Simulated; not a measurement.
# Run report: HfO$_{2}$, geometry relaxation (part 1 of 4)

The run: geometry relaxation of HfO$_{2}$ (21 atoms in the cell). Method and program: DFT PBE, scalar-relativistic, plane waves, PAW, no spin polarisation.

The structure derives from an entry of the Crystallography Open Database. It belongs to a series of runs on one base structure; here: wire along [1 1 0], 21 atoms a period. Figures and captions count atoms from 1; the log counts them from 0 in places.

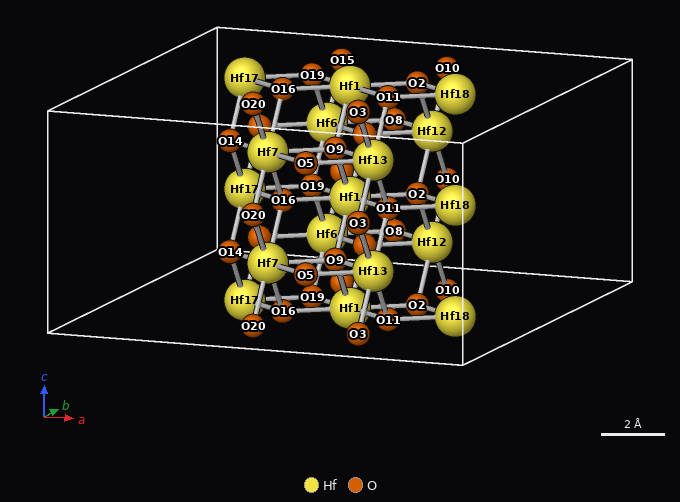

Figure 1. The input geometry (ball-and-stick view of the 2 repeat of the cell, with the vacuum cut short, seen slightly off an axis; atoms are numbered from 1 in the order of the input). An atom can appear more than once, as a periodic image.

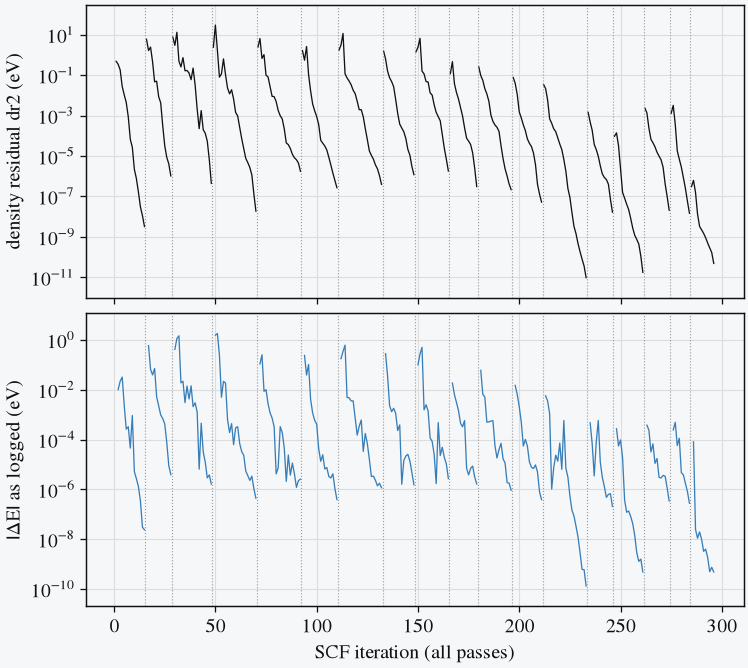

Figure 2. Convergence of the self-consistent field: density residual dr2 and size of the energy change against the SCF iteration. The dotted lines part the SCF passes of the relaxation: geometry steps, rejected trials and re-solves on a re-selected basis. The 18 passes take 10 to 22 iterations each, 296 in all.

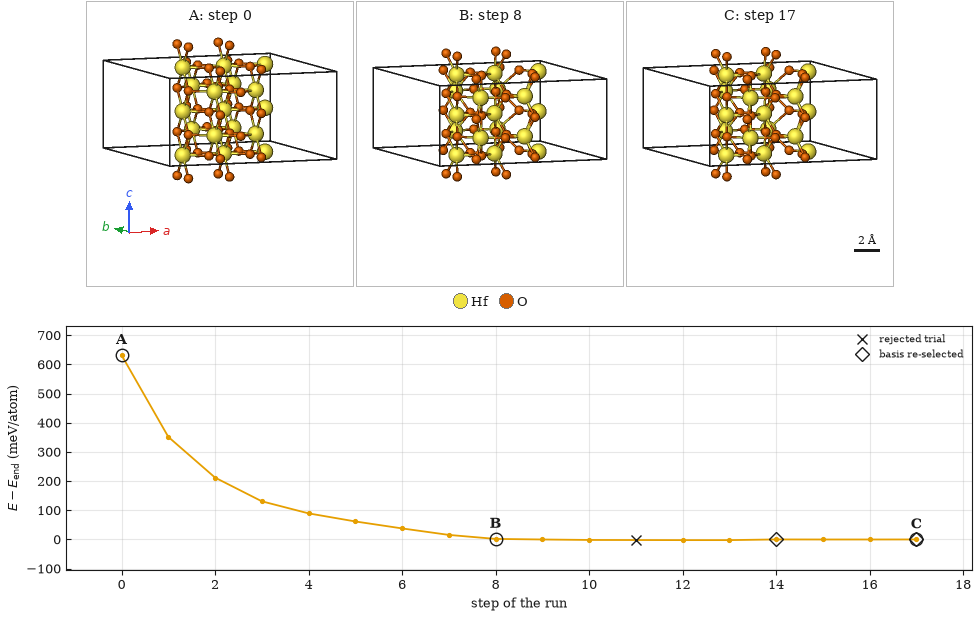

Figure 3. Frames of the relaxation (ball-and-stick view of the 2 repeat of the cell, with the vacuum cut short, with bonded neighbours outside it, seen slightly off an axis) above the curves, on which the letters mark them (the first geometry is step 0 here and step 1 in the log).

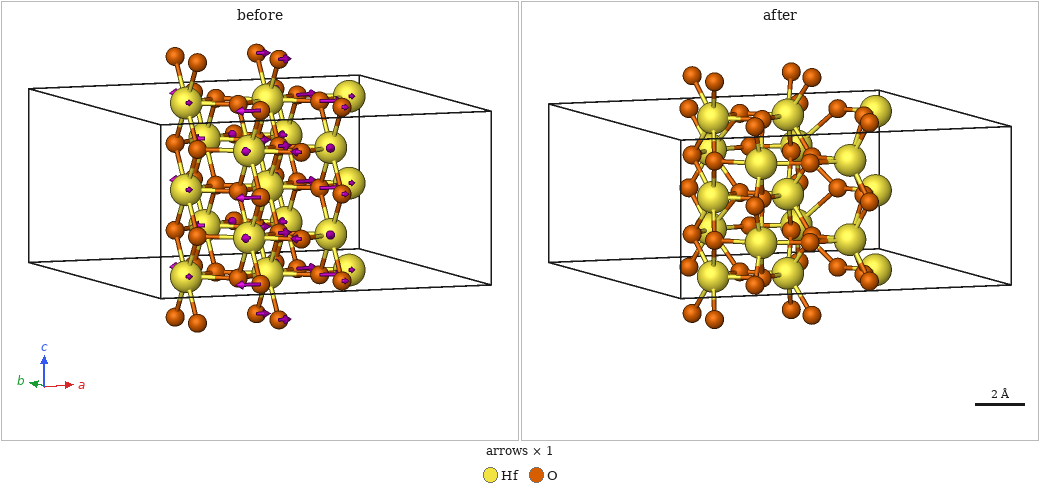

Figure 4. Before (left) and after (right) the relaxation, at one scale (ball-and-stick view of the 2 repeat of the cell, with the vacuum cut short, with bonded neighbours outside it, seen slightly off an axis). The pink arrows give the displacements (without the part carried along by the change of the cell), at true length. The largest moves relative to the cell, 1.11 Å, are those of O15 and O20. Largest moves by element: O 1.11 Å, Hf 0.60 Å. Along the periodic axis the drawn cell goes c 7.209 → 6.576 Å (−8.8 %). Among the contacts that change: Hf7–O9 2.207 → 3.375 Å, Hf1–O11 2.207 → 3.167 Å, O11–Hf13 2.207 → 2.578 Å, O11–Hf18 2.207 → 1.849 Å. Bonds break: Hf1–O11 (2.21 → 3.17 Å), Hf1–O2 (2.21 → 3.17 Å), Hf7–O9 (2.21 → 3.37 Å), O4–Hf6 (2.21 → 3.37 Å). Among the angles that change: O2–Hf12–O10 180.0° → 135.4°, Hf7–O5–Hf13 109.5° → 152.9°, O2–Hf18–O11 70.5° → 107.5°. Over 15 geometry steps the energy falls by 632 meV per atom. The largest force component goes from 5.4 to 0.014 eV/Å. The line search rejected the trial step at point 11 (counted from 0) and went back. The basis was re-selected once at an unchanged geometry, which shifts the energy a little without any move. The energy change given includes the shifts at the re-selections in mid-walk, which come without any move. A last SCF at the same geometry on a re-selected plane-wave basis shifts the energy by +0.1 meV per atom. (Atoms are counted from 1 in the order of the input.)

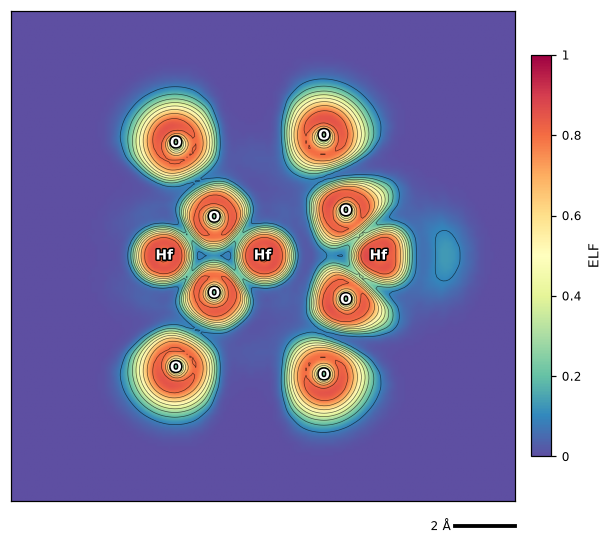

Figure 5. ELF on the (001) plane of the calculation cell, a cut from vacuum to vacuum. The section cuts through Hf and O sites. Hf–O (1.85 Å): the ELF peaks at about 0.80 in the valence shell of O, 0.5 Å from its nucleus, and drops to about 0.30 between the two atoms. Hf–O (2.10 Å): the ELF peaks at about 0.85 in the valence shell of O, 0.6 Å from its nucleus, and drops to about 0.20 between the two atoms. The strong features right at Hf lie inside the PAW spheres (semicore, d or f shells) and say nothing about bonding. The fields are those of the smooth PAW valence density.

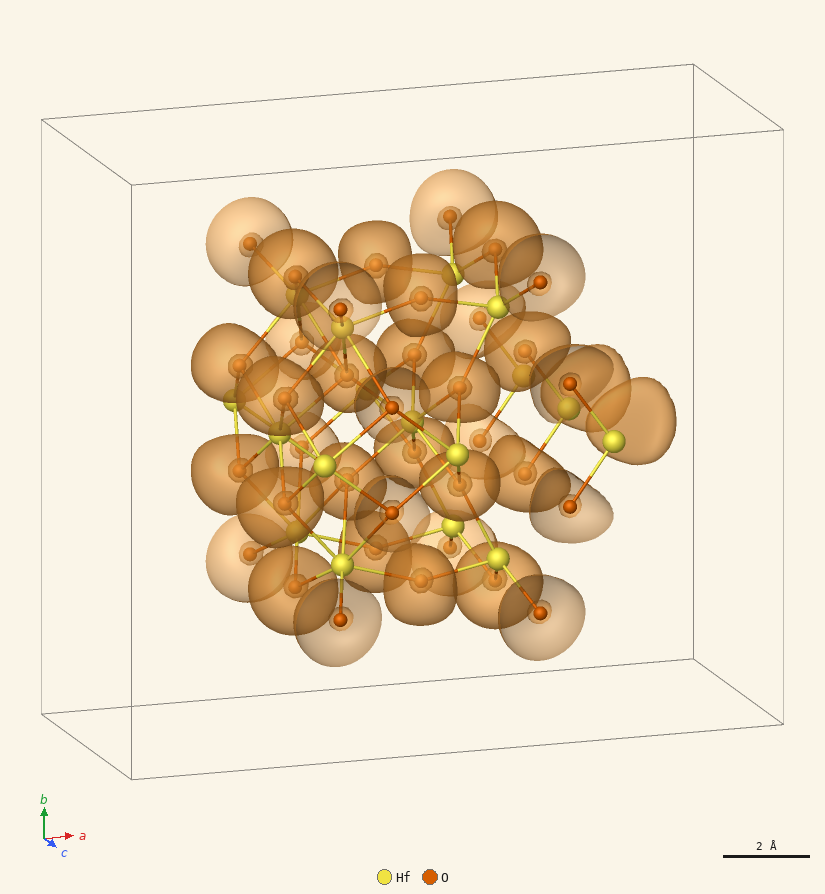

Figure 6. Isosurface of the ELF at 0.6 (orange), seen from the side, at a tilt. Core shells and regions of very low density are left out. Sticks mark near contacts. Profiles from the grid: Hf–O (1.85 Å): the ELF peaks at about 0.80 in the valence shell of O, 0.5 Å from its nucleus, and drops to about 0.30 between the two atoms. Hf–O (1.95 Å): the ELF peaks at about 0.80 in the valence shell of O, 0.6 Å from its nucleus, and drops to about 0.25 between the two atoms.

The input that produced these results follows, with the program's output.

### Input file
```yaml
crystal:
  lattice:
    - [16.2, 0.0, 0.0]
    - [0.0, 16.9, 0.0]
    - [0.0, 0.0, 3.6045556749]
  atoms:
    - { symbol: Hf, position: [0.5, 0.5, 0.0] }
    - { symbol: O, position: [0.6112517184, 0.5754084545, 1.0] }
    - { symbol: O, position: [0.6112517184, 0.2737746366, 1.0] }
    - { symbol: O, position: [0.5, 0.5754084545, 0.5] }
    - { symbol: O, position: [0.5, 0.2737746366, 0.5] }
    - { symbol: Hf, position: [0.3887482816, 0.6508169089, 0.5] }
    - { symbol: Hf, position: [0.3887482816, 0.3491830911, 0.5] }
    - { symbol: O, position: [0.5, 0.7262253634, 0.5] }
    - { symbol: O, position: [0.5, 0.4245915455, 0.5] }
    - { symbol: O, position: [0.6112517184, 0.7262253634, 1.0] }
    - { symbol: O, position: [0.6112517184, 0.4245915455, 1.0] }
    - { symbol: Hf, position: [0.6112517184, 0.6508169089, 0.5] }
    - { symbol: Hf, position: [0.6112517184, 0.3491830911, 0.5] }
    - { symbol: O, position: [0.2774965633, 0.4245915455, 0.5] }
    - { symbol: O, position: [0.3887482816, 0.7262253634, 0.0] }
    - { symbol: O, position: [0.3887482816, 0.4245915455, 0.0] }
    - { symbol: Hf, position: [0.2774965633, 0.5, 0.0] }
    - { symbol: Hf, position: [0.7225034367, 0.5, 1.0] }
    - { symbol: O, position: [0.3887482816, 0.5754084545, 0.0] }
    - { symbol: O, position: [0.3887482816, 0.2737746366, 0.0] }
    - { symbol: O, position: [0.2774965633, 0.5754084545, 0.5] }
basis:
  ecutwfc: 420
kpoints:
  mp_grid: { grid: [1, 1, 9] }
hamiltonian:
  xc: pbe
scf:
  occupations: { method: gaussian, width: 0.05 }
output:
  forces: true
  stress: true
  eigenvalues: true
  populations: true
  write_density: true
  write_potential: true
  elf: true
  volumetric_format: npy
relax:
  adjacent_minimum: "off"
  f_tol: 0.02
  max_steps: 45
  cell: { fix: [a, b, alpha, beta, gamma], stress_tol: 0.03 }
```

Command:
```bash
dft run input.yaml --threads 4 --pin off --max-ram 11264MiB --backend cpu --events-out ev --progress --plain --runs-dir out
```

### Output
```
Engine: dft, aarch64-unknown-linux-gnu
Pseudopotentials: kind: paw
Pseudopotential: Hf, paw, valence charge 26, recommended cutoff 420 eV (normal), Hf.paw
Pseudopotential: O, paw, valence charge 6, recommended cutoff 420 eV (normal), O.paw
Functional definition: PBE
  parameter kappa = 0.804
  parameter beta = 0.06672455060314922
  exchange = pbe_x(kappa = kappa, mu = beta*pi^2/3)
  correlation = pbe_c(beta = beta)
Crystal: 21 atoms, lattice volume = 986.855 Å³
Basis set: ecut = 420 eV, 19175 PW (Γ), exchange–correlation on 240×240×50 points (8 copies of the dense FFT grid, shifted against one another)
Bands: 160, of which v1, the nominal top of the filled ones, is band 133 counted from 1 (132 counted from 0)
Symmetry: 4 space group operations
Space group: Pmm2 (ITA 25), of the structure as read, at distance tolerance 1.0e-4 Å
k-points: 5 of 9
Non-local potential: Hf, projectors of the file, l = 0: 3, l = 1: 2, l = 2: 2, l = 3: 3
Non-local potential: O, projectors of the file, l = 0: 2, l = 1: 2, l = 2: 1
PAW form: soft (Blöchl's): semilocal exchange-correlation on the pseudo side does not see the compensation charge
PAW one-centre angular grid: Hf, 590 points (default); XC on 64 Gauss nodes
PAW one-centre angular grid: O, 110 points (default); XC on 64 Gauss nodes
Initial density: superposition of atomic densities (neutral atoms: chi_scale 0, normalization atom), corrected by the library's trained network
Initial wavefunctions: pseudopotential atomic-orbital guess
Functional: x = pbe(κ = 0.804, μ = 0.2195149727645171), c = pbe(β = 0.06672455060314922)
SCF iter   1: F=—  HF=-118005.383975 eV  |F-HF|=—  |Δ(HF+E_count)|=         —  Δρ=6.43e-3  dr2=4.79e-1  ethr=1.77e-3  ⟨swp⟩=6.6  Hψ=2972  notcnv=0  defer=60
preconditioner: auto → LDOS  [insulator: Δε(μ)=0.103 eV  Ē_g=16.122 eV  σ=0.050 eV  W_gap=0.52  n_scr=174 (ndim 8)  ℏωp=18.8 eV  f_vac=0.681  D(μ)=5.79/eV (n_scr^D=20)  ε∞_Penn≈2.4  β→1.0]
SCF iter   2: F=—  HF=-118005.394082 eV  |F-HF|=—  |Δ(HF+E_count)|=   1.01e-2  Δρ=5.61e-3  dr2=3.41e-1  ethr=1.80e-4  ⟨swp⟩=3.0  Hψ=1607  notcnv=0  defer=102
SCF iter   3: F=—  HF=-118005.372230 eV  |F-HF|=—  |Δ(HF+E_count)|=   2.19e-2  Δρ=4.09e-3  dr2=1.79e-1  ethr=1.28e-4  ⟨swp⟩=3.0  Hψ=1420  notcnv=0  defer=102
SCF iter   4: F=—  HF=-118005.340129 eV  |F-HF|=—  |Δ(HF+E_count)|=   3.21e-2  Δρ=1.15e-3  dr2=2.75e-2  ethr=6.71e-5  ⟨swp⟩=2.0  Hψ=1412  notcnv=0  defer=103
SCF iter   5: F=—  HF=-118005.337742 eV  |F-HF|=—  |Δ(HF+E_count)|=   2.39e-3  Δρ=5.81e-4  dr2=1.05e-2  ethr=1.03e-5  ⟨swp⟩=2.2  Hψ=1355  notcnv=0  defer=103
SCF iter   6: F=—  HF=-118005.337481 eV  |F-HF|=—  |Δ(HF+E_count)|=   2.61e-4  Δρ=3.47e-4  dr2=4.40e-3  ethr=3.96e-6  ⟨swp⟩=2.0  Hψ=1115  notcnv=0  defer=103
SCF iter   7: F=—  HF=-118005.337155 eV  |F-HF|=—  |Δ(HF+E_count)|=   3.26e-4  Δρ=1.65e-4  dr2=8.63e-4  ethr=1.66e-6  ⟨swp⟩=2.0  Hψ=1115  notcnv=0  defer=103
SCF iter   8: F=—  HF=-118005.337200 eV  |F-HF|=—  |Δ(HF+E_count)|=   4.53e-5  Δρ=6.84e-5  dr2=6.63e-5  ethr=3.24e-7  ⟨swp⟩=2.0  Hψ=901  notcnv=0  defer=103
SCF iter   9: F=—  HF=-118005.336278 eV  |F-HF|=—  |Δ(HF+E_count)|=   9.22e-4  Δρ=2.98e-5  dr2=2.68e-5  ethr=2.49e-8  ⟨swp⟩=3.0  Hψ=1377  notcnv=0  defer=103
SCF iter  10: F=—  HF=-118005.336283 eV  |F-HF|=—  |Δ(HF+E_count)|=   5.13e-6  Δρ=1.18e-5  dr2=2.21e-6  ethr=1.01e-8  ⟨swp⟩=2.0  Hψ=881  notcnv=0  defer=103
SCF iter  11: F=—  HF=-118005.336286 eV  |F-HF|=—  |Δ(HF+E_count)|=   2.68e-6  Δρ=7.26e-6  dr2=7.70e-7  ethr=8.30e-10  ⟨swp⟩=2.0  Hψ=1343  notcnv=0  defer=103
SCF iter  12: F=—  HF=-118005.336287 eV  |F-HF|=—  |Δ(HF+E_count)|=   1.30e-6  Δρ=3.67e-6  dr2=1.65e-7  ethr=2.89e-10  ⟨swp⟩=2.2  Hψ=1227  notcnv=0  defer=103
iter 13 did not close the SCF: its close was put off until two iterations running show no level that it waits for move by more than its bar (scf_convergence_deferred on its scf_iter line)
SCF iter  13: F=-118005.336288 eV  HF=-118005.336288 eV  |F-HF|=5.67e-8  |Δ(HF+E_count)|=   3.41e-7  Δρ=1.56e-6  dr2=3.02e-8  ethr=3.76e-11  ⟨swp⟩=21.2  Hψ=7332  notcnv=0
iter 14 did not close the SCF: its close was put off until two iterations running show no level that it waits for move by more than its bar (scf_convergence_deferred on its scf_iter line)
SCF iter  14: F=-118005.336288 eV  HF=-118005.336288 eV  |F-HF|=3.64e-8  |Δ(HF+E_count)|=   3.00e-8  Δρ=9.01e-7  dr2=1.12e-8  ethr=1.14e-11  ⟨swp⟩=7.8  Hψ=5675  notcnv=0
SCF iter  15: F=-118005.336288 eV  HF=-118005.336288 eV  |F-HF|=1.88e-8  |Δ(HF+E_count)|=   2.38e-8  Δρ=5.02e-7  dr2=3.24e-9  ethr=4.21e-12  ⟨swp⟩=7.4  Hψ=5399  notcnv=0
SCF 1 converged in 15 iterations: F = -118005.336288 eV  dr2 = 3.24e-9
  greatest PAW one-centre occupation: 0.999 electrons in one spin orbital (limit 2), on the Hf atom at site 0 (counted from 0), in its partial waves of l = 3
relax step   1: F+E_penalty+E_count = -118005.33628767 eV  Δ(F+E_penalty+E_count) = +0.000e0 eV  max|allowed force component| = 5.405e0 eV/Å  Δτ_max = 0.0000 Å  P = -4.029 GPa  Ω = 986.855 Å³  fix = [a, b, alpha, beta, gamma]  reactions: a -3.697, b -2.399 GPa  (15 SCF iters, dr2 threshold 1.00e-7 eV, accepted)
Crystal: 21 atoms, lattice volume = 969.319 Å³
Basis set: ecut = 420 eV, 18857 PW (Γ), exchange–correlation on 240×240×50 points (8 copies of the dense FFT grid, shifted against one another)
Initial density: handed on by an earlier stage of this run
Initial wavefunctions: those handed on with the density
iter 1 solved again at ethr=2.20e-3 eV; its pass at ethr=3.10e-3 eV (dr2=5.85e0 eV) is discarded
```

Cost: the PBE cell relaxation behind this (21 atoms in its input) took 18 min of wall time on 4 threads of Arm Neoverse V2, with a peak memory of 3.2 GiB. The host was shared, so the time is rough. The program was a development build.
